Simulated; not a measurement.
# Valence spectra of NbTe₂ from ultraviolet to X-rays

NbTe₂, trigonal, space group P3̄m1 (No. 164), a = 3.720 Å and c = 7.148 Å. Computed with LDA (a plane-wave cutoff of 420 eV and 12 × 12 × 6 k-points); the density of states was taken on 18 × 18 × 8 k-points. Each shell's density of states is weighted with its atomic cross section and its angular factor (unpolarised light, analyser at 60°) and broadened (Gaussian of 0.3 eV, Lorentzian of 0.05 eV).

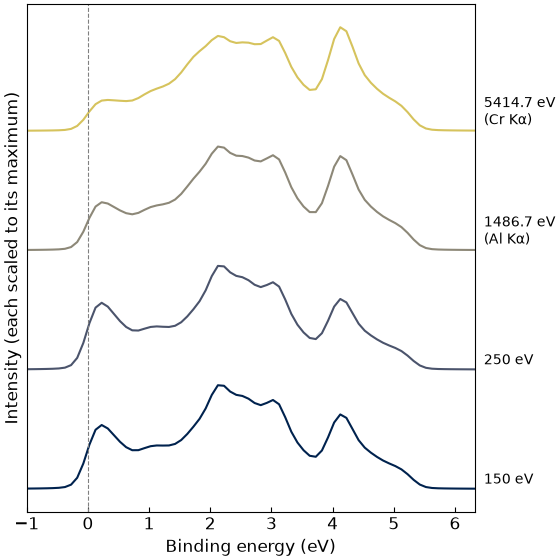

Shares of the plotted intensity:

| photon energy | Te 5p (%) | Nb 4d (%) | Te 5s (%) |
| --- | --- | --- | --- |
| 150 eV | 36 | 60 | 3 |
| 250 eV | 31 | 66 | 2 |
| 1486.7 eV (Al Kα) | 63 | 32 | 3 |
| 5414.7 eV (Cr Kα) | 83 | 9 | 7 |

The strongest peak in the plot lies at 2.1 eV for 150 eV photons and at 4.1 eV for 5414.7 eV photons. Te 5p gives 36 % of the plotted intensity at 150 eV and 83 % at 5414.7 eV. Another strong line lies outside the plot: Te 5s at 10.8 eV.

Measured spectra hold satellites and a background too, and their peaks are shifted by self-energy effects. Spin–orbit coupling is left out; with Te it would split and shift some states. The run says nothing on whether this crystal structure is the stable one.

Cost of the run (SCF, fields at the nuclei and DOS, LDA, NbTe2, 3 atoms, k-mesh 12×12×6, cutoff 420 eV, dense mesh 18×18×8): 5.9 s of wall time on 4 threads of Intel Xeon 6975P-C (Granite Rapids), shared host.
